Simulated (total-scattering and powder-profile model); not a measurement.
# When intensities mislead: texture in CuSe

CuSe, tetragonal, space group P4/nmm (No. 129), a = 3.775 Å and c = 5.438 Å (computed by DFT). The lines were simulated for Cu Kα₁ and Kα₂ radiation, once for crystallites that point in all directions alike and once for a sample with a preferred orientation. Lines that stand closer than their width are drawn as one, and each pattern is scaled to its own strongest.

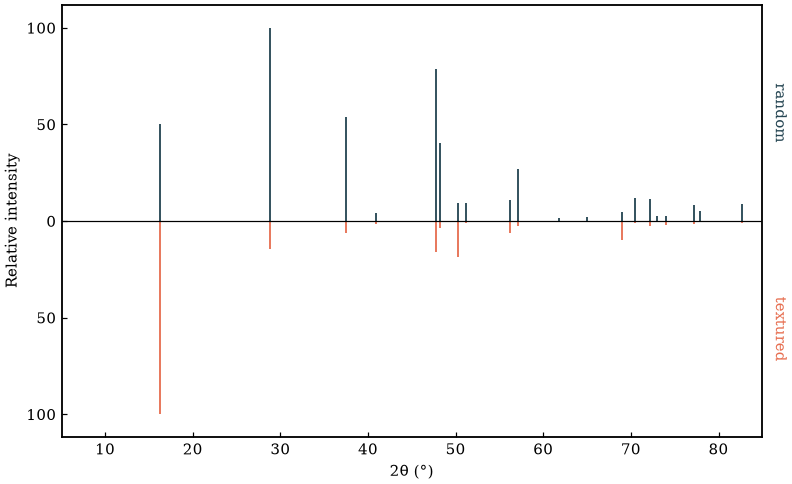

The clearest sign is the peak at 28.8°, (101): 100 % of the strongest in the random powder, 15 % in the textured one. The texture follows the March–Dollase function with parameter 0.5, under 1: crystallites lie mostly with (001) planes parallel to the sample's surface, as plates do, and reflections of planes near to them gain. Positions don't change, so such a pattern still fits the lattice but not the intensities that the structure alone would give. The run says nothing on whether this crystal structure is the stable one.
